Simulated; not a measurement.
# Au: which phonons feel the volume

Gold (Au) in the cubic space group Fm3̄m; a = 4.083 Å. Phonons computed with PBEsol by density-functional perturbation theory on 4 × 4 × 4 wavevectors (a plane-wave cutoff of 420 eV and 20 × 20 × 20 k-points).

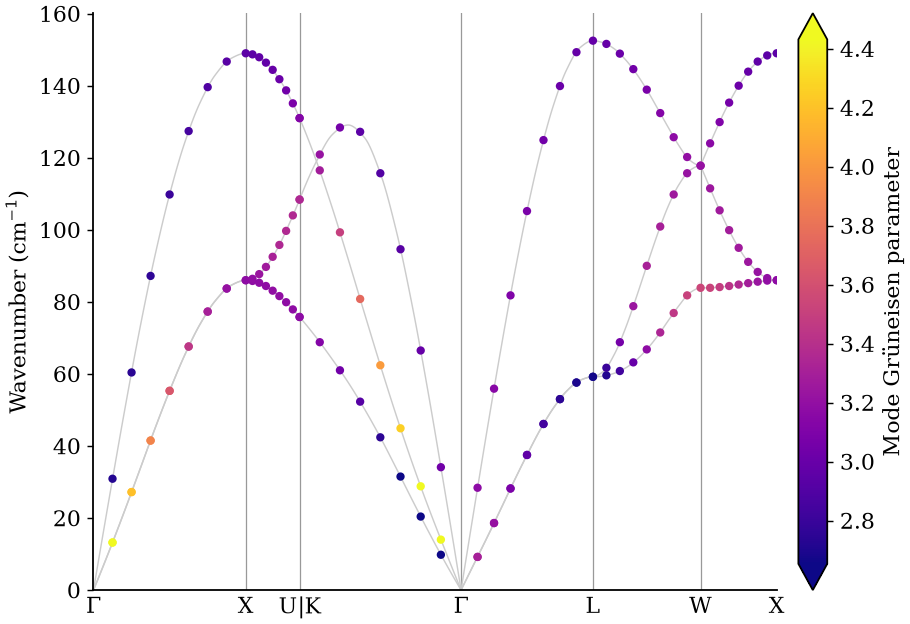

The Grüneisen parameter of a mode, −d ln ω / d ln V, tells how its frequency responds to a change of volume; here it comes from phonons at 98.5 and 101.5 % of the volume. Apart from Γ itself it runs on this path from 2.15 (between Γ and K, about 13 % of the way from Γ, 9.8 cm⁻¹) to 4.53 (between Γ and K, about 13 % of the way from Γ, 14.0 cm⁻¹). All the modes shown soften when the crystal expands.

Cost of the run (DFPT phonons, PBEsol, Au, 1 atom, k-mesh 20×20×20, cutoff 420 eV, q-mesh 4×4×4): 3 min of wall time on 4 threads of Intel Xeon Platinum 8259CL at 2.50GHz (Skylake/Cascade Lake), shared host.
